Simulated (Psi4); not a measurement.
# C3H4 (cyclopropene), step by step

Aim: a structure relaxation (M06-2X/cc-pVDZ), then the harmonic vibrations, then a single-point energy (MP2/cc-pVTZ) of C3H4 (cyclopropene). 

The calculation is run with Psi4 1.11.

**Experimental background.**

NIST CCCBDB quotes, for the gas: dipole moment 0.45 D.

The runs below are set against these values where they give the same quantity.

## Step 1: The molecule

C3H4: 7 atoms, total charge 0, spin state singlet. As SMILES, `C1=CC1`. The shape is that of a PBE0-D4/def2-TZVP optimisation. The run starts from this shape.

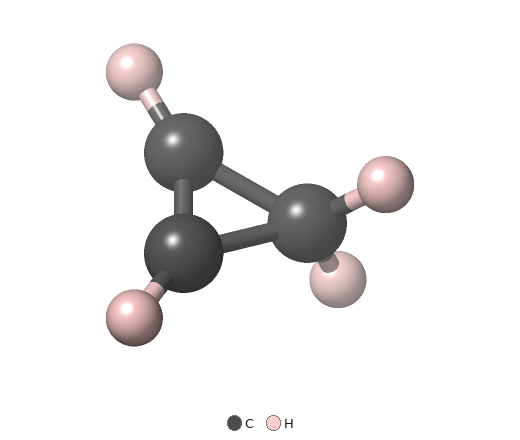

The structure, seen from a chosen angle (carbon dark grey, hydrogen pink).

## Step 2: A geometry optimisation at M06-2X/cc-pVDZ (density fitting) (run 1)

calc.inp

```
memory 1600 MB

molecule {
  0 1
  C     -0.752090    -0.248530    -0.376670
  C      0.214970     0.558440    -0.641260
  C      0.341100    -0.196810     0.646440
  H     -1.695090    -0.691520    -0.647080
  H      0.670660     1.282600    -1.294370
  H      0.170440     0.318020     1.592540
  H      1.050010    -1.022200     0.720390
}

set {
  geom_maxiter 60
}

opt('m06-2x/cc-pVDZ')
```

Run with:

```sh
$ psi4 -n 1 calc.inp calc.out
```

calc.out:

```text
Psi4 1.11 release

gradient() will perform analytic gradient computation.

   => Loading Basis Set <=

    Name: CC-PVDZ
    Role: ORBITAL
    Keyword: BASIS

         ---------------------------------------------------------
                                   SCF
                              RKS Reference
                        1 Threads,   1525 MiB Core
         ---------------------------------------------------------

  ==> Geometry <==

    Molecular point group: c1
    Full point group: C1

    Geometry (in Angstrom), charge = 0, multiplicity = 1:

       Center              X                  Y                   Z               Mass
    ------------   -----------------  -----------------  -----------------  -----------------
         C           -0.698264964834    -0.279586073244    -0.274662492278    12.000000000000
         C            0.268795035166     0.527383926756    -0.539252492278    12.000000000000
         C            0.394925035166    -0.227866073244     0.748447507722    12.000000000000
         H           -1.641264964834    -0.722576073244    -0.545072492278     1.007825032230
         H            0.724485035166     1.251543926756    -1.192362492278     1.007825032230
         H            0.224265035166     0.286963926756     1.694547507722     1.007825032230
         H            1.103835035166    -1.053256073244     0.822397507722     1.007825032230

  Running in c1 symmetry.

  Rotational constants: A =      1.01479  B =      0.73912  C =      0.46745 [cm^-1]
  Rotational constants: A =  30422.54687  B =  22158.40761  C =  14013.78170 [MHz]
  Nuclear repulsion =   64.112493711741223

  Charge       = 0
  Multiplicity = 1
  Electrons    = 22
  Nalpha       = 11
  Nbeta        = 11

  ==> Algorithm <==

  SCF Algorithm Type is DF.
  DIIS enabled.
  MOM disabled.
  Fractional occupation disabled.
  Guess Type is SAD.
  Energy threshold   = 1.00e-08
  Density threshold  = 1.00e-08
  Integral threshold = 1.00e-12

  ==> Primary Basis <==

  Basis Set: CC-PVDZ
    Blend: CC-PVDZ
    Number of shells: 30
    Number of basis functions: 62
    Number of Cartesian functions: 65
    Spherical Harmonics?: true
    Max angular momentum: 2

  ==> DFT Potential <==

   => LibXC <=

    Version 7.1.2

   => Composite Functional: M06-2X <=

    Deriv               =              1
    GGA                 =           TRUE
    Meta                =           TRUE

    Exchange Hybrid     =           TRUE
    MP2 Hybrid          =          FALSE

   => Exchange Functionals <=

    1.0000   XC_HYB_MGGA_X_M06_2X

   => Exact (HF) Exchange <=

    0.5400               HF

   => Correlation Functionals <=

    1.0000   XC_MGGA_C_M06_2X

   => LibXC Density Thresholds  <==

    XC_MGGA_C_M06_2X:  1.00E-12
    XC_HYB_MGGA_X_M06_2X:  1.00E-15

   => Molecular Quadrature <=

    Radial Scheme          =       TREUTLER
    Pruning Scheme         =           NONE
    Nuclear Scheme         =       TREUTLER

    Blocking Scheme        =         OCTREE
    BS radius alpha        =              1
    Pruning alpha          =              1
    Radial Points          =             75
    Spherical Points       =            302
    Total Points           =         151121
    Total Blocks           =           1180
    Max Points             =            255
    Max Functions          =             62
    Weights Tolerance      =       1.00E-15

   => Loading Basis Set <=

    Name: (CC-PVDZ AUX)
    Role: JKFIT
    Keyword: DF_BASIS_SCF

  ==> Integral Setup <==

  DFHelper Memory: AOs need 0.010 GiB; user supplied 0.452 GiB.
  SCF_SUBTYPE=INCORE selected. In-core MEM_DF algorithm will be used.
  Using in-core AOs.

  ==> MemDFJK: Density-Fitted J/K Matrices <==

    J tasked:                   Yes
    K tasked:                   Yes
    wK tasked:                   No
    Memory [MiB]:               462
    Algorithm:                 Core
    Schwarz Cutoff:           1E-12
    Mask sparsity (%):       0.0000
    Fitting Condition:        1E-10

   => Auxiliary Basis Set <=

  Basis Set: (CC-PVDZ AUX)
    Blend: CC-PVDZ-JKFIT
    Number of shells: 108
    Number of basis functions: 302
    Number of Cartesian functions: 343
    Spherical Harmonics?: true
    Max angular momentum: 3

  Cached 100.0% of DFT collocation blocks in 0.666 [GiB].

  Minimum eigenvalue in the overlap matrix is 1.7727784419E-03.
  Reciprocal condition number of the overlap matrix is 3.3826494826E-04.
    Using symmetric orthogonalization.

  ==> Pre-Iterations <==

  SCF Guess: Superposition of Atomic Densities via on-the-fly atomic UHF (no occupation information).

   -------------------------
    Irrep   Nso     Nmo
   -------------------------
     A         62      62
   -------------------------
    Total      62      62
   -------------------------

  ==> Iterations <==

                           Total Energy        Delta E     RMS |[F,P]|

   @DF-RKS iter SAD:  -116.23163450585702   -1.16232e+02   0.00000e+00
[... 1 line left out ...]
   @DF-RKS iter   2:  -116.47422535119307   -4.22772e-02   6.92087e-03 DIIS/ADIIS
[... 1 line left out ...]
   @DF-RKS iter   4:  -116.57342577074351   -1.70724e-04   1.59397e-04 DIIS/ADIIS
[... 1 line left out ...]
   @DF-RKS iter   6:  -116.57347565885038   -2.51152e-06   2.56075e-06 DIIS
[... 1 line left out ...]
   @DF-RKS iter   8:  -116.57347567748150   -3.94849e-10   4.42747e-08 DIIS
[... 1 line left out ...]
   @DF-RKS iter  10:  -116.57347567748776   -2.84217e-14   1.15670e-08 DIIS
[... 1 line left out ...]
  Energy and wave function converged.
[... 30 lines left out ...]
  @DF-RKS Final Energy:  -116.57347567748810
[... 4 lines left out ...]
    One-Electron Energy =                -282.1326482977158321
[... 1 line left out ...]
    DFT Exchange-Correlation Energy =      -8.5376683353578553
[... 1 line left out ...]
    VV10 Nonlocal Energy =                  0.0000000000000000
[... 15 lines left out ...]
 Dipole X            :         -0.4796276            0.3856001           -0.0940275
[... 1 line left out ...]
 Dipole Z            :         -0.9089600            0.7307669           -0.1781931
[... 127 lines left out ...]
	                                 ==> Convergence Check <==
[... 6 lines left out ...]
	   Step    Total Energy     Delta E     Max Force     RMS Force      Max Disp      RMS Disp   ~
[... 88 lines left out ...]
    Weights Tolerance      =       1.00E-15
[... 41 lines left out ...]
   @DF-RKS iter   0:  -116.55441092092812   -1.16554e+02   5.28231e-04
[... 1 line left out ...]
   @DF-RKS iter   2:  -116.57377474606074   -2.05435e-05   1.39838e-04 DIIS/ADIIS
[... 1 line left out ...]
   @DF-RKS iter   4:  -116.57381488007874   -3.43676e-08   3.65974e-06 DIIS
[... 1 line left out ...]
   @DF-RKS iter   6:  -116.57381490647590   -3.67550e-10   5.63569e-08 DIIS
[... 1 line left out ...]
  Energy and wave function converged.
[... 12 lines left out ...]
  @DF-RKS Final Energy:  -116.57381490648578
[... 4 lines left out ...]
    One-Electron Energy =                -281.3626044190428956
[... 1 line left out ...]
    DFT Exchange-Correlation Energy =      -8.5271268939283829
[... 1 line left out ...]
    VV10 Nonlocal Energy =                  0.0000000000000000
[... 15 lines left out ...]
 Dipole X            :         -0.4812481            0.3878627           -0.0933854
[... 1 line left out ...]
 Dipole Z            :         -0.9120447            0.7350711           -0.1769736
[... 96 lines left out ...]
	                                 ==> Convergence Check <==
[... 6 lines left out ...]
	   Step    Total Energy     Delta E     Max Force     RMS Force      Max Disp      RMS Disp
[... 77 lines left out ...]
    Weights Tolerance      =       1.00E-15
[... 21 lines left out ...]
   @DF-RKS iter   0:  -116.57384852088741   -1.16574e+02   3.80376e-05
[... 1 line left out ...]
   @DF-RKS iter   2:  -116.57381610079665   -4.13153e-08   3.86278e-06 DIIS
[... 1 line left out ...]
   @DF-RKS iter   4:  -116.57381612937561   -1.13120e-09   1.09621e-07 DIIS
[... 1 line left out ...]
   @DF-RKS iter   6:  -116.57381612941768   -9.70601e-12   3.70796e-09 DIIS
[... 25 lines left out ...]
    Final Occupation by Irrep:
[... 9 lines left out ...]
    Nuclear Repulsion Energy =             63.7062733414865221
[... 1 line left out ...]
    Two-Electron Energy =                 109.5948938505521681
[... 1 line left out ...]
    Empirical Dispersion Energy =           0.0000000000000000
[... 1 line left out ...]
    Total Energy =                       -116.5738161294176791
[... 1 line left out ...]
Computation Completed

Properties will be evaluated at   0.000000,   0.000000,   0.000000 [a0]

Properties computed using the SCF density matrix

 Multipole Moments:

 ------------------------------------------------------------------------------------
     Multipole            Electronic (a.u.)      Nuclear  (a.u.)        Total (a.u.)
 ------------------------------------------------------------------------------------

 L = 1.  Multiply by 2.5417464519 to convert [e a0] to [Debye]
 Dipole X            :         -0.4810154            0.3877330           -0.0932824
 Dipole Y            :          0.2775391           -0.2237167            0.0538224
 Dipole Z            :         -0.9115996            0.7348168           -0.1767828
 Magnitude           :                                                    0.2070039

 ------------------------------------------------------------------------------------

	total time  =          5 seconds =       0.08 minutes

         ------------------------------------------------------------
                                   SCF GRAD
         ------------------------------------------------------------

  ==> Geometry <==

    Molecular point group: c1
    Full point group: C1

    Geometry (in Angstrom), charge = 0, multiplicity = 1:

       Center              X                  Y                   Z               Mass
    ------------   -----------------  -----------------  -----------------  -----------------
         C           -0.702953462924    -0.281939945291    -0.275757556650    12.000000000000
         C            0.271285571134     0.531006304636    -0.542320479933    12.000000000000
         C            0.396931912790    -0.229024172616     0.752247732781    12.000000000000
         H           -1.652873234182    -0.729061095547    -0.546781355418     1.007825032230
         H            0.731582749397     1.260631698875    -1.199201368033     1.007825032230
         H            0.224434032426     0.289858786603     1.704160574130     1.007825032230
         H            1.110451803402    -1.060068273730     0.825652298760     1.007825032230

  Nuclear repulsion =   63.706273341486522

   => Molecular Quadrature <=

    Radial Scheme          =       TREUTLER
    Pruning Scheme         =           NONE
    Nuclear Scheme         =       TREUTLER

    Blocking Scheme        =         OCTREE
    BS radius alpha        =              1
    Pruning alpha          =              1
    Radial Points          =             75
    Spherical Points       =            302
    Total Points           =         151192
    Total Blocks           =           1182
    Max Points             =            256
    Max Functions          =             62
    Weights Tolerance      =       1.00E-15

  -Total Gradient:
     Atom            X                  Y                   Z
    ------   -----------------  -----------------  -----------------
       1        0.000018133067    -0.000056660520     0.000102611076
       2        0.000081981506    -0.000001195211     0.000086915090
       3       -0.000179780225     0.000103783790    -0.000340415250
       4        0.000000521871     0.000000414619    -0.000000453758
       5       -0.000000943725    -0.000000202037    -0.000000184562
       6        0.000053167536    -0.000028854758     0.000100028250
       7        0.000052242837    -0.000031893836     0.000099484444

	total time  =          2 seconds =       0.03 minutes

    			-----------------------------------------

    			 OPTKING 3.0: for geometry optimizations

    			        with contributions from

    			-----------------------------------------

	                            ===> Fragment 1 <==

	 Z (Atomic Numbers)          Masses                          Geom
	       6.000000            12.000000         -1.32838952 -0.53278928 -0.52110626
	       6.000000            12.000000          0.51265543  1.00345649 -1.02483718
	       6.000000            12.000000          0.75009261 -0.43279296  1.42154219
	       1.000000             1.007825         -3.12347773 -1.37772580 -1.03326701
	       1.000000             1.007825          1.38249103  2.38224866 -2.26616215
	       1.000000             1.007825          0.42411885  0.54775372  3.22039676
	       1.000000             1.007825          2.09844978 -2.00323871  1.56025672

	 - Coordinate -           - BOHR/RAD -       - ANG/DEG -
	 R(1,2)           =         2.450152           1.296564
	 R(1,3)           =         2.846747           1.506434
	 R(1,4)           =         2.049041           1.084306
[... 28 lines of this table left out ...]
	 D(5,2,3,7)       =        -1.296816         -74.302080

	        --- Internal Coordinate Step in ANG or DEG, aJ/ANG or AJ/DEG ---
	-------------------------------------------------------------------------------
	           Coordinate      Previous         Force          Change          New
	           ----------      --------        ------          ------        ------
	               R(1,2)       1.29656       -0.00029       -0.00005       1.29651
	               R(1,3)       1.50643        0.00068        0.00027       1.50670
	               R(1,4)       1.08431       -0.00003       -0.00003       1.08428
[... 28 lines of this table left out ...]
	           D(5,2,3,7)     -74.30208       -0.00000       -0.01667     -74.31875
	-------------------------------------------------------------------------------

	                                 ==> Convergence Check <==

	Measures of convergence in internal coordinates in au.

	Criteria marked as inactive (o), active & met (*), and active & unmet ( ).

	----------------------------------------------------------------------------------------------
	   Step    Total Energy     Delta E     Max Force     RMS Force      Max Disp      RMS Disp
	----------------------------------------------------------------------------------------------
	  Convergence Criteria     1.00e-06 *    3.00e-04 *             o    1.20e-03 *             o
	----------------------------------------------------------------------------------------------
	     3    -116.57381613   -1.22e-06      8.23e-05 *    3.58e-05 o    9.28e-04 *    3.05e-04 o  ~
	----------------------------------------------------------------------------------------------

Next Geometry in Ang
	Fragment 1 (Ang)

	    C  -0.7029349847  -0.2819205169  -0.2757575371
	    C   0.2712693452   0.5309857285  -0.5423157404
	    C   0.3970722138  -0.2291047045   0.7525123677
	    H  -1.6528349299  -0.7290322085  -0.5467606211
	    H   0.7315693187   1.2605888566  -1.1991754712
	    H   0.2242473485   0.2900182019   1.7040904743
	    H   1.1104710604  -1.0601320542   0.8254063735

    Final optimized geometry and variables:
    Molecular point group: c1
    Full point group: C1

    Geometry (in Angstrom), charge = 0, multiplicity = 1:

    C           -0.702953462924    -0.281939945291    -0.275757556650
    C            0.271285571134     0.531006304636    -0.542320479933
    C            0.396931912790    -0.229024172616     0.752247732781
    H           -1.652873234182    -0.729061095547    -0.546781355418
    H            0.731582749397     1.260631698875    -1.199201368033
    H            0.224434032426     0.289858786603     1.704160574130
    H            1.110451803402    -1.060068273730     0.825652298760

    Psi4 run time: 0:00:27.77

[set-up sections that repeat, and orbital energies of the middle runs, are left out above]
```

On the terminal:

```text
Optimizer: Optimization complete!
```

Wall time 30 s (1 thread of Intel Xeon Platinum 8259CL at 2.50GHz (Skylake/Cascade Lake), shared host); peak memory 0.94 GiB.

Steps, from the record of the run:

| step | energy from the first frame kept (eV) | largest force (eV/Å) |
| --- | --- | --- |
| 0 | 0.0000 | 0.5193 |
| 1 | -0.0092 | 0.0651 |
| 2 | -0.0093 | 0.0205 |

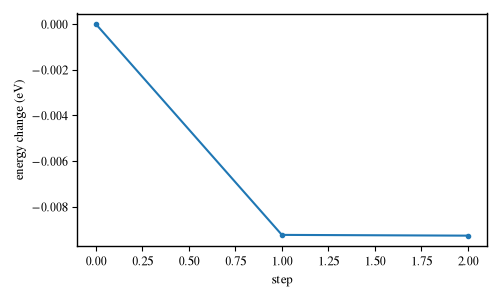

Energy along the run.

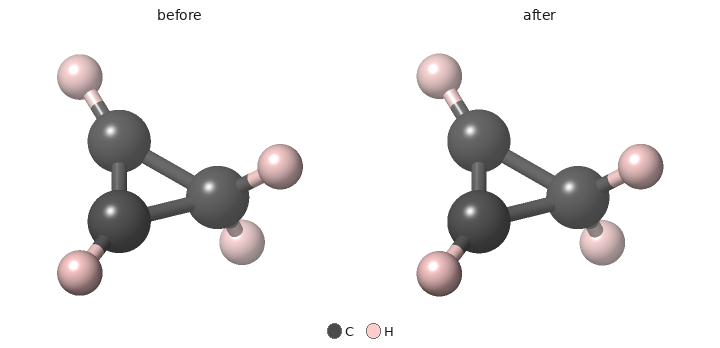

Before and after, at one scale.

After the run. Bond lengths: C1–C2 1.297 Å, C1–C3 1.506 Å, C2–C3 1.506 Å, C1–H4 1.084 Å, C2–H5 1.084 Å, C3–H6 1.098 Å, C3–H7 1.098 Å. Some angles: C1–C2–C3 64.5°, C2–C1–C3 64.5°, C1–C3–C2 51.0°, C1–C2–H5 149.9°, C3–C2–H5 145.6°, C2–C1–H4 149.9°, C3–C1–H4 145.6°, C1–C3–H6 119.6°, C1–C3–H7 119.6°, C2–C3–H6 119.6°.

(Continued in part 2 of 2.)
